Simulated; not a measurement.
**Geometry relaxation, with input and output: TiGa₇As₈ (part 1 of 5)**

- system: TiGa₇As₈ (defect cell, 16 atoms in the cell)
- method: DFT HSE06, scalar-relativistic, plane waves, PAW, spin-polarised (unnamed code)

The structure derives from a Materials Project entry. It belongs to a series of runs on one base structure; here: Ti on a Ga site (a), charge +0, atoms relaxed at the host's cell. Figures and captions count atoms from 1; the log counts them from 0 in places.

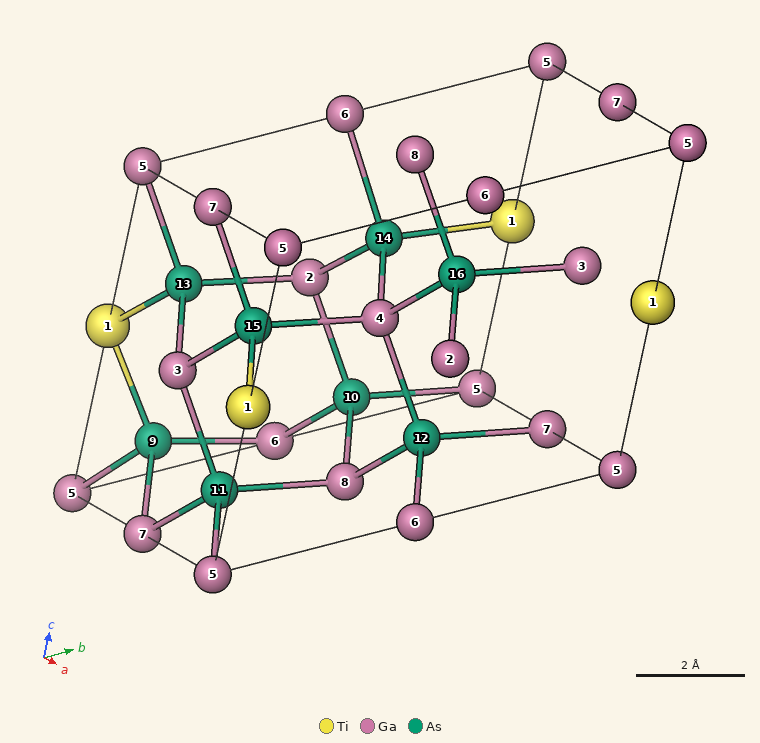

*The starting structure (ball-and-stick view of the cell of the calculation, seen slightly off an axis; atoms are numbered from 1 in the order of the input).*

Near neighbours in the crystal (not all of them lie inside the picture): Ti has 4 As at 2.31 to 2.60 Å; Ga has 4 As at 2.32 to 2.60 Å; As has 3 Ga at 2.32 to 2.60 Å and 1 Ti at 2.31 to 2.60 Å; As has 4 Ga at 2.46 Å.

Input
```yaml
crystal:
  lattice:
    - [0.0, 5.6820934217, -5.6820934217]
    - [5.6820934217, 5.6820934217, 0.0]
    - [5.6820934217, 0.0, -5.6820934217]
  atoms:
    - { symbol: Ti, position: [-0.0192894468, 0.0064578858, 0.5051148502], spin: 2.0 }
    - { symbol: Ga, position: [0.0, 0.5, 0.5] }
    - { symbol: Ga, position: [0.5, 0.0, 0.5] }
    - { symbol: Ga, position: [0.5, 0.5, 0.5] }
    - { symbol: Ga, position: [0.0, 0.0, 1.0] }
    - { symbol: Ga, position: [0.0, 0.5, 1.0] }
    - { symbol: Ga, position: [0.5, 0.0, 1.0] }
    - { symbol: Ga, position: [0.5, 0.5, 1.0] }
    - { symbol: As, position: [0.1041867239, 0.1395005719, 0.1408243719] }
    - { symbol: As, position: [0.125, 0.625, 0.125] }
    - { symbol: As, position: [0.625, 0.125, 0.125] }
    - { symbol: As, position: [0.625, 0.625, 0.125] }
    - { symbol: As, position: [0.1176249829, 0.1251795084, 0.62981498] }
    - { symbol: As, position: [0.1460587869, 0.6118940162, 0.6201470855] }
    - { symbol: As, position: [0.6285988169, 0.1201316404, 0.6299224989] }
    - { symbol: As, position: [0.625, 0.625, 0.625] }
  host:
    lattice:
      - [0.0, 2.8410467108, 2.8410467108]
      - [2.8410467108, 0.0, 2.8410467108]
      - [2.8410467108, 2.8410467108, 0.0]
    atoms:
      - { symbol: Ga, position: [0.0, 0.0, 0.0] }
      - { symbol: As, position: [0.75, 0.75, 0.75] }
basis:
  ecutwfc: 420
  xc_grid: 2
kpoints:
  mp_grid: { grid: [2, 2, 2], shift: [0.0, 0.0, 0.0] }
hamiltonian:
  xc: hse06
scf:
  occupations: { method: gaussian, width: 0.01 }
output:
  forces: true
  stress: false
  eigenvalues: true
  populations: true
  charged_corrections:
    defect_position: [0.0, 0.0, 0.5]
    epsilon: [[12.5588, 0.0, 0.0], [0.0, 12.5588, 0.0], [0.0, 0.0, 12.5588]]
  write_density: true
  write_potential: true
  elf: true
  volumetric_format: npy
magnetization:
  spin_polarized: true
relax:
  adjacent_minimum: "off"
  f_tol: 0.025
  max_steps: 45
```

Machine: 8 threads of Intel Xeon (Granite Rapids), 32 GiB of memory available, shared host.

Launch command:
```bash
dft run input.yaml --threads 8 --pin off --max-ram 20480MiB --backend cpu --events-out ev --progress --plain --runs-dir out
```

The program's output
```
Engine: dft, x86_64-unknown-linux-gnu
Pseudopotentials: kind: paw
Pseudopotential: Ti, paw, valence charge 12, recommended cutoff 420 eV (normal), Ti.paw
Pseudopotential: Ga, paw, valence charge 13, recommended cutoff 420 eV (normal), Ga.paw
Pseudopotential: As, paw, valence charge 15, recommended cutoff 420 eV (normal), As.paw
Functional definition: HSE06
  parameter a = 0.25
  parameter omega = 0.11/bohr
  exchange = pbe_x - a*pbe_x_sr(omega) + a*exact_x_sr(omega)
  correlation = pbe_c
Crystal: 16 atoms, lattice volume = 366.906 Å³
Basis set: ecut = 420 eV, 7239 PW (Γ), exchange–correlation on 108×108×108 points (8 copies of the dense FFT grid, shifted against one another)
Bands: 135, of which v1, the nominal top of the filled ones, is band 112 counted from 1 (111 counted from 0)
Symmetry: 1 space group operations
Space group: P1 (ITA 1), of the structure as read, at distance tolerance 7.2e-5 Å
Magnetic group: BNS 1.1 (UNI 1), of the structure as read, at distance tolerance 7.2e-5 Å
k-points: 8
Non-local potential: Ti, projectors of the file, l = 0: 3, l = 1: 2, l = 2: 3, l = 3: 1
Non-local potential: Ga, projectors of the file, l = 0: 2, l = 1: 2, l = 2: 3, l = 3: 1
Non-local potential: As, projectors of the file, l = 0: 2, l = 1: 2, l = 2: 3, l = 3: 1
PAW form: soft (Blöchl's): semilocal exchange-correlation on the pseudo side does not see the compensation charge
PAW frozen core: Ti, regenerated for the run's functional, and the local potential with it (the file was generated under x = pbe(κ = 0.804, μ = 0.2195149727645171), c = pbe(β = 0.06672455060314922))
PAW frozen core: Ga, regenerated for the run's functional, and the local potential with it (the file was generated under x = pbe(κ = 0.804, μ = 0.2195149727645171), c = pbe(β = 0.06672455060314922))
PAW frozen core: As, regenerated for the run's functional, and the local potential with it (the file was generated under x = pbe(κ = 0.804, μ = 0.2195149727645171), c = pbe(β = 0.06672455060314922))
PAW one-centre angular grid: Ti, 590 points (default); XC on 64 Gauss nodes
PAW one-centre angular grid: Ga, 590 points (default); XC on 64 Gauss nodes
PAW one-centre angular grid: As, 590 points (default); XC on 64 Gauss nodes
Initial density: superposition of atomic densities (chi_scale 0.1, normalization cell, long waves kept (reshape's long-wave potential 0.03 eV rms))
Starting moments: Σ|m| = 2 μB on 1 of 16 sites
Initial wavefunctions: pseudopotential atomic-orbital guess
Functional: x = pbe(κ = 0.804, μ = 0.2195149727645171), c = pbe(β = 0.06672455060314922), warm-up for x = pbe(κ = 0.804, μ = 0.2195149727645171) + 0.25 (exact − pbe) at short range (hse, ω = 0.20786987370883472 Å⁻¹), c = pbe(β = 0.06672455060314922); HSE06 as pw.x's `hse` composes it (authors' and Libxc's form: `xc: wpbeh`)
iter 1 solved again at ethr=3.50e-2 eV; its pass at ethr=1.00e-1 eV (dr2=7.80e1 eV) is discarded
SCF iter   1: F=—  HF=-67838.293815 eV  |F-HF|=—  |Δ(HF+E_count)|=         —  Δρ=4.64e-2 (↑4.64e-2 ↓4.45e-2)  dr2=7.89e1  dr2_m=7.91e-2  M=1.750 μB ∫|m|=2.956 μB  β_m=1.00  ethr=3.50e-2  ⟨swp⟩=2.4  Hψ=9928  notcnv=0
preconditioner: auto → none  [insulator: Δε(μ)=0.030 eV  Ē_g=12.834 eV  σ=0.010 eV  W_gap=0.96  n_scr=112 (ndim 8)  ℏωp=22.5 eV  f_vac=0.001  D(μ)=1.63/eV (n_scr^D=0)]
SCF iter   2: F=—  HF=-67855.167602 eV  |F-HF|=—  |Δ(HF+E_count)|=    1.69e1  Δρ=6.90e-2 (↑6.90e-2 ↓2.22e-2)  dr2=7.75e1  dr2_m=2.19e0  M=0.000 μB ∫|m|=0.216 μB  β_m=0.30  ethr=3.50e-2  ⟨swp⟩=5.8  Hψ=5184  notcnv=0  defer=75
SCF iter   3: F=—  HF=-67837.574826 eV  |F-HF|=—  |Δ(HF+E_count)|=    1.76e1  Δρ=4.50e-2 (↑4.50e-2 ↓1.41e-2)  dr2=2.60e1  dr2_m=1.00e0  M=0.000 μB ∫|m|=0.299 μB  β_m=0.30  ethr=3.48e-2  ⟨swp⟩=5.7  Hψ=5169  notcnv=0  defer=3
SCF iter   4: F=—  HF=-67840.693452 eV  |F-HF|=—  |Δ(HF+E_count)|=    3.12e0  Δρ=7.00e-2 (↑7.00e-2 ↓6.90e-2)  dr2=1.68e2  dr2_m=1.39e-2  M=0.750 μB ∫|m|=1.435 μB  β_m=1.00  ethr=1.16e-2  ⟨swp⟩=6.1  Hψ=5934  notcnv=0
SCF iter   5: F=—  HF=-67833.886154 eV  |F-HF|=—  |Δ(HF+E_count)|=    6.81e0  Δρ=2.21e-2 (↑2.21e-2 ↓6.78e-3)  dr2=5.81e0  dr2_m=2.27e-1  M=0.003 μB ∫|m|=0.379 μB  β_m=0.30  ethr=1.16e-2  ⟨swp⟩=5.5  Hψ=5053  notcnv=0  defer=5
SCF iter   6: F=—  HF=-67833.779306 eV  |F-HF|=—  |Δ(HF+E_count)|=   1.07e-1  Δρ=1.83e-2 (↑1.83e-2 ↓6.55e-3)  dr2=5.13e0  dr2_m=1.26e-1  M=0.005 μB ∫|m|=0.314 μB  β_m=0.30  ethr=2.61e-3  ⟨swp⟩=2.9  Hψ=4345  notcnv=0
iter 7 solved again at ethr=1.75e-5 eV; its pass at ethr=2.30e-3 eV (dr2=3.91e-2 eV) is discarded
SCF iter   7: F=—  HF=-67833.314874 eV  |F-HF|=—  |Δ(HF+E_count)|=   4.64e-1  Δρ=3.10e-3 (↑3.10e-3 ↓2.24e-3)  dr2=3.80e-2  dr2_m=1.80e-2  M=0.250 μB ∫|m|=0.485 μB  β_m=0.30  ethr=1.75e-5  ⟨swp⟩=9.3  Hψ=10490  notcnv=0  defer=33
SCF iter   8: F=—  HF=-67833.333445 eV  |F-HF|=—  |Δ(HF+E_count)|=   1.86e-2  Δρ=4.50e-3 (↑4.50e-3 ↓2.59e-3)  dr2=3.25e-1  dr2_m=1.33e-2  M=0.500 μB ∫|m|=0.655 μB  β_m=1.00  ethr=1.70e-5  ⟨swp⟩=7.1  Hψ=5556  notcnv=0  defer=9
SCF iter   9: F=—  HF=-67833.333026 eV  |F-HF|=—  |Δ(HF+E_count)|=   4.19e-4  Δρ=1.91e-3 (↑1.91e-3 ↓1.06e-3)  dr2=5.21e-2  dr2_m=1.73e-3  M=0.580 μB ∫|m|=0.723 μB  β_m=1.00  ethr=1.70e-5  ⟨swp⟩=7.1  Hψ=5540  notcnv=0  defer=9
SCF iter  10: F=—  HF=-67833.336009 eV  |F-HF|=—  |Δ(HF+E_count)|=   2.98e-3  Δρ=9.79e-4 (↑9.79e-4 ↓4.82e-4)  dr2=5.88e-3  dr2_m=1.19e-3  M=0.678 μB ∫|m|=0.814 μB  β_m=1.00  ethr=1.70e-5  ⟨swp⟩=3.9  Hψ=4541  notcnv=0  defer=3
SCF iter  11: F=—  HF=-67833.339042 eV  |F-HF|=—  |Δ(HF+E_count)|=   3.03e-3  Δρ=4.43e-4 (↑4.43e-4 ↓3.80e-4)  dr2=8.97e-4  dr2_m=3.32e-4  M=0.736 μB ∫|m|=0.875 μB  β_m=0.30  ethr=2.63e-6  ⟨swp⟩=7.6  Hψ=5462  notcnv=0  defer=16
Mixer restart at iter 11: flushing history
spin-set hold released at iteration 11 (site moments contracting): the magnetisation degrees of freedom join the quasi-Newton model from the next iteration; the mixer history was flushed
SCF iter  12: F=—  HF=-67833.340465 eV  |F-HF|=—  |Δ(HF+E_count)|=   1.42e-3  Δρ=3.42e-4 (↑3.42e-4 ↓1.47e-4)  dr2=5.15e-4  dr2_m=1.27e-4  M=0.731 μB ∫|m|=0.874 μB  β_m=0.50  ethr=4.02e-7  ⟨swp⟩=4.7  Hψ=4460  notcnv=0  defer=14
SCF iter  13: F=—  HF=-67833.343703 eV  |F-HF|=—  |Δ(HF+E_count)|=   3.24e-3  Δρ=1.27e-3 (↑5.08e-4 ↓1.27e-3)  dr2=2.81e-2  dr2_m=6.31e-4  M=0.750 μB ∫|m|=0.896 μB  β_m=0.23  ethr=2.31e-7  ⟨swp⟩=5.2  Hψ=5530  notcnv=0  defer=1  recentre
SCF iter  14: F=—  HF=-67833.341789 eV  |F-HF|=—  |Δ(HF+E_count)|=   1.91e-3  Δρ=2.22e-4 (↑2.22e-4 ↓1.28e-4)  dr2=1.43e-4  dr2_m=8.08e-5  M=0.739 μB ∫|m|=0.886 μB  β_m=0.27  ethr=2.31e-7  ⟨swp⟩=5.8  Hψ=5488  notcnv=0  defer=4
SCF iter  15: F=—  HF=-67833.342187 eV  |F-HF|=—  |Δ(HF+E_count)|=   3.98e-4  Δρ=1.67e-4 (↑7.77e-5 ↓1.67e-4)  dr2=9.13e-5  dr2_m=4.58e-5  M=0.745 μB ∫|m|=0.896 μB  β_m=0.64  ethr=6.42e-8  ⟨swp⟩=4.5  Hψ=4791  notcnv=0  defer=2
SCF iter  16: F=—  HF=-67833.342265 eV  |F-HF|=—  |Δ(HF+E_count)|=   7.79e-5  Δρ=1.82e-4 (↑4.48e-5 ↓1.82e-4)  dr2=2.25e-4  dr2_m=3.79e-5  M=0.747 μB ∫|m|=0.902 μB  β_m=0.75  ethr=4.10e-8  ⟨swp⟩=3.2  Hψ=4383  notcnv=0
SCF iter  17: F=—  HF=-67833.342324 eV  |F-HF|=—  |Δ(HF+E_count)|=   5.85e-5  Δρ=8.45e-5 (↑5.62e-5 ↓8.45e-5)  dr2=7.23e-5  dr2_m=1.25e-5  M=0.749 μB ∫|m|=0.911 μB  β_m=0.64  ethr=4.10e-8  ⟨swp⟩=4.9  Hψ=5166  notcnv=0  defer=6
SCF iter  18: F=—  HF=-67833.342341 eV  |F-HF|=—  |Δ(HF+E_count)|=   1.72e-5  Δρ=1.17e-4 (↑1.17e-4 ↓7.64e-5)  dr2=3.62e-5  dr2_m=2.84e-5  M=0.761 μB ∫|m|=0.924 μB  β_m=0.37  ethr=3.24e-8  ⟨swp⟩=5.2  Hψ=4802  notcnv=0  defer=9
SCF iter  19: F=—  HF=-67833.342429 eV  |F-HF|=—  |Δ(HF+E_count)|=   8.85e-5  Δρ=3.27e-4 (↑3.27e-4 ↓1.45e-4)  dr2=4.06e-4  dr2_m=1.71e-4  M=0.794 μB ∫|m|=0.955 μB  β_m=0.56  ethr=1.62e-8  ⟨swp⟩=4.1  Hψ=4771  notcnv=0  defer=2  recentre
SCF iter  20: F=—  HF=-67833.342448 eV  |F-HF|=—  |Δ(HF+E_count)|=   1.92e-5  Δρ=4.12e-4 (↑4.12e-4 ↓1.48e-4)  dr2=9.06e-4  dr2_m=2.30e-4  M=0.800 μB ∫|m|=0.959 μB  β_m=0.58  ethr=1.62e-8  ⟨swp⟩=2.8  Hψ=3977  notcnv=0  defer=2
SCF iter  21: F=—  HF=-67833.342377 eV  |F-HF|=—  |Δ(HF+E_count)|=   7.14e-5  Δρ=2.42e-4 (↑2.42e-4 ↓8.07e-5)  dr2=3.37e-4  dr2_m=7.60e-5  M=0.775 μB ∫|m|=0.937 μB  β_m=0.79  ethr=1.62e-8  ⟨swp⟩=3.2  Hψ=4288  notcnv=0
SCF iter  22: F=—  HF=-67833.342348 eV  |F-HF|=—  |Δ(HF+E_count)|=   2.88e-5  Δρ=1.52e-4 (↑1.52e-4 ↓4.84e-5)  dr2=1.40e-4  dr2_m=2.98e-5  M=0.761 μB ∫|m|=0.924 μB  β_m=0.28  ethr=1.62e-8  ⟨swp⟩=3.2  Hψ=4313  notcnv=0
SCF iter  23: F=—  HF=-67833.342326 eV  |F-HF|=—  |Δ(HF+E_count)|=   2.20e-5  Δρ=1.05e-4 (↑1.05e-4 ↓2.86e-5)  dr2=7.43e-5  dr2_m=1.31e-5  M=0.753 μB ∫|m|=0.915 μB  β_m=0.57  ethr=1.62e-8  ⟨swp⟩=3.1  Hψ=4080  notcnv=0
SCF iter  24: F=—  HF=-67833.342304 eV  |F-HF|=—  |Δ(HF+E_count)|=   2.27e-5  Δρ=7.75e-5 (↑7.75e-5 ↓3.13e-5)  dr2=2.72e-5  dr2_m=9.13e-6  M=0.746 μB ∫|m|=0.907 μB  β_m=0.79  ethr=1.62e-8  ⟨swp⟩=3.6  Hψ=4246  notcnv=0
SCF iter  25: F=—  HF=-67833.342295 eV  |F-HF|=—  |Δ(HF+E_count)|=   8.18e-6  Δρ=8.74e-5 (↑8.74e-5 ↓3.40e-5)  dr2=3.54e-5  dr2_m=1.12e-5  M=0.745 μB ∫|m|=0.905 μB  β_m=0.80  ethr=1.22e-8  ⟨swp⟩=3.0  Hψ=3980  notcnv=0
SCF iter  26: F=—  HF=-67833.342282 eV  |F-HF|=—  |Δ(HF+E_count)|=   1.38e-5  Δρ=9.92e-5 (↑9.92e-5 ↓3.64e-5)  dr2=5.30e-5  dr2_m=1.35e-5  M=0.743 μB ∫|m|=0.902 μB  β_m=0.90  ethr=1.22e-8  ⟨swp⟩=3.2  Hψ=4056  notcnv=0
SCF iter  27: F=—  HF=-67833.342291 eV  |F-HF|=—  |Δ(HF+E_count)|=   9.71e-6  Δρ=8.78e-5 (↑8.78e-5 ↓3.37e-5)  dr2=3.80e-5  dr2_m=1.11e-5  M=0.744 μB ∫|m|=0.904 μB  β_m=0.95  ethr=1.22e-8  ⟨swp⟩=3.0  Hψ=3976  notcnv=0
SCF iter  28: F=—  HF=-67833.342303 eV  |F-HF|=—  |Δ(HF+E_count)|=   1.21e-5  Δρ=7.09e-5 (↑7.09e-5 ↓4.63e-5)  dr2=1.06e-5  dr2_m=1.07e-5  M=0.746 μB ∫|m|=0.907 μB  β_m=0.31  ethr=1.22e-8  ⟨swp⟩=3.1  Hψ=4091  notcnv=0
SCF iter  29: F=—  HF=-67833.342293 eV  |F-HF|=—  |Δ(HF+E_count)|=   1.05e-5  Δρ=7.94e-5 (↑7.94e-5 ↓3.71e-5)  dr2=2.34e-5  dr2_m=1.05e-5  M=0.745 μB ∫|m|=0.905 μB  β_m=0.20  ethr=4.75e-9  ⟨swp⟩=3.1  Hψ=4343  notcnv=0
SCF iter  30: F=—  HF=-67833.342321 eV  |F-HF|=—  |Δ(HF+E_count)|=   2.84e-5  Δρ=9.20e-5 (↑9.20e-5 ↓4.52e-5)  dr2=2.89e-5  dr2_m=1.43e-5  M=0.751 μB ∫|m|=0.913 μB  β_m=0.19  ethr=4.75e-9  ⟨swp⟩=4.1  Hψ=4615  notcnv=0
SCF iter  31: F=—  HF=-67833.342411 eV  |F-HF|=—  |Δ(HF+E_count)|=   9.01e-5  Δρ=3.08e-4 (↑3.08e-4 ↓1.17e-4)  dr2=4.68e-4  dr2_m=1.34e-4  M=0.785 μB ∫|m|=0.946 μB  β_m=0.60  ethr=4.75e-9  ⟨swp⟩=4.9  Hψ=5389  notcnv=0  recentre
SCF iter  32: F=—  HF=-67833.342277 eV  |F-HF|=—  |Δ(HF+E_count)|=   1.35e-4  Δρ=1.05e-4 (↑1.05e-4 ↓4.15e-5)  dr2=5.28e-5  dr2_m=1.57e-5  M=0.743 μB ∫|m|=0.901 μB  β_m=0.76  ethr=4.75e-9  ⟨swp⟩=5.4  Hψ=6064  notcnv=0
SCF iter  33: F=—  HF=-67833.342248 eV  |F-HF|=—  |Δ(HF+E_count)|=   2.90e-5  Δρ=1.42e-4 (↑1.42e-4 ↓4.60e-5)  dr2=1.29e-4  dr2_m=2.44e-5  M=0.741 μB ∫|m|=0.897 μB  β_m=0.88  ethr=4.75e-9  ⟨swp⟩=4.0  Hψ=4551  notcnv=0  defer=1
SCF iter  34: F=—  HF=-67833.342249 eV  |F-HF|=—  |Δ(HF+E_count)|=   1.44e-6  Δρ=1.39e-4 (↑1.39e-4 ↓4.53e-5)  dr2=1.19e-4  dr2_m=2.36e-5  M=0.741 μB ∫|m|=0.897 μB  β_m=0.94  ethr=4.75e-9  ⟨swp⟩=2.0  Hψ=3949  notcnv=0
SCF iter  35: F=—  HF=-67833.342254 eV  |F-HF|=—  |Δ(HF+E_count)|=   4.79e-6  Δρ=1.35e-4 (↑1.35e-4 ↓4.21e-5)  dr2=1.20e-4  dr2_m=2.14e-5  M=0.741 μB ∫|m|=0.897 μB  β_m=0.97  ethr=4.75e-9  ⟨swp⟩=2.1  Hψ=3948  notcnv=0
SCF iter  36: F=—  HF=-67833.342252 eV  |F-HF|=—  |Δ(HF+E_count)|=   2.15e-6  Δρ=1.31e-4 (↑1.31e-4 ↓4.39e-5)  dr2=1.03e-4  dr2_m=2.16e-5  M=0.741 μB ∫|m|=0.897 μB  β_m=0.54  ethr=4.75e-9  ⟨swp⟩=2.0  Hψ=3947  notcnv=0
SCF iter  37: F=—  HF=-67833.342269 eV  |F-HF|=—  |Δ(HF+E_count)|=   1.74e-5  Δρ=1.08e-4 (↑1.08e-4 ↓3.92e-5)  dr2=6.26e-5  dr2_m=1.57e-5  M=0.743 μB ∫|m|=0.900 μB  β_m=0.99  ethr=4.75e-9  ⟨swp⟩=3.3  Hψ=4334  notcnv=0
SCF iter  38: F=—  HF=-67833.342279 eV  |F-HF|=—  |Δ(HF+E_count)|=   1.03e-5  Δρ=9.56e-5 (↑9.56e-5 ↓3.93e-5)  dr2=4.26e-5  dr2_m=1.36e-5  M=0.743 μB ∫|m|=0.902 μB  β_m=0.04  ethr=4.75e-9  ⟨swp⟩=3.1  Hψ=4101  notcnv=0
SCF iter  39: F=—  HF=-67833.342288 eV  |F-HF|=—  |Δ(HF+E_count)|=   8.88e-6  Δρ=7.72e-5 (↑7.72e-5 ↓4.04e-5)  dr2=3.29e-5  dr2_m=9.61e-6  M=0.745 μB ∫|m|=0.904 μB  β_m=0.18  ethr=4.75e-9  ⟨swp⟩=3.1  Hψ=4297  notcnv=0
SCF iter  40: F=—  HF=-67833.342325 eV  |F-HF|=—  |Δ(HF+E_count)|=   3.63e-5  Δρ=1.18e-4 (↑1.18e-4 ↓3.08e-5)  dr2=1.84e-4  dr2_m=8.84e-6  M=0.752 μB ∫|m|=0.913 μB  β_m=0.06  ethr=4.75e-9  ⟨swp⟩=4.6  Hψ=5277  notcnv=0  recentre
SCF iter  41: F=—  HF=-67833.342310 eV  |F-HF|=—  |Δ(HF+E_count)|=   1.50e-5  Δρ=6.54e-5 (↑6.54e-5 ↓3.79e-5)  dr2=1.49e-5  dr2_m=7.88e-6  M=0.748 μB ∫|m|=0.909 μB  β_m=0.26  ethr=4.75e-9  ⟨swp⟩=4.0  Hψ=4497  notcnv=0
SCF iter  42: F=—  HF=-67833.342492 eV  |F-HF|=—  |Δ(HF+E_count)|=   1.82e-4  Δρ=5.15e-4 (↑5.15e-4 ↓1.64e-4)  dr2=1.64e-3  dr2_m=3.29e-4  M=0.807 μB ∫|m|=0.965 μB  β_m=0.29  ethr=4.75e-9  ⟨swp⟩=5.1  Hψ=6073  notcnv=0  recentre
```

Run time: the HSE06 relaxation behind this (16 atoms in its input) took 15 min of wall time on 8 threads of Intel Xeon 6975P-C (Granite Rapids). The machine was shared, so the time is rough. The unnamed code was a development build.
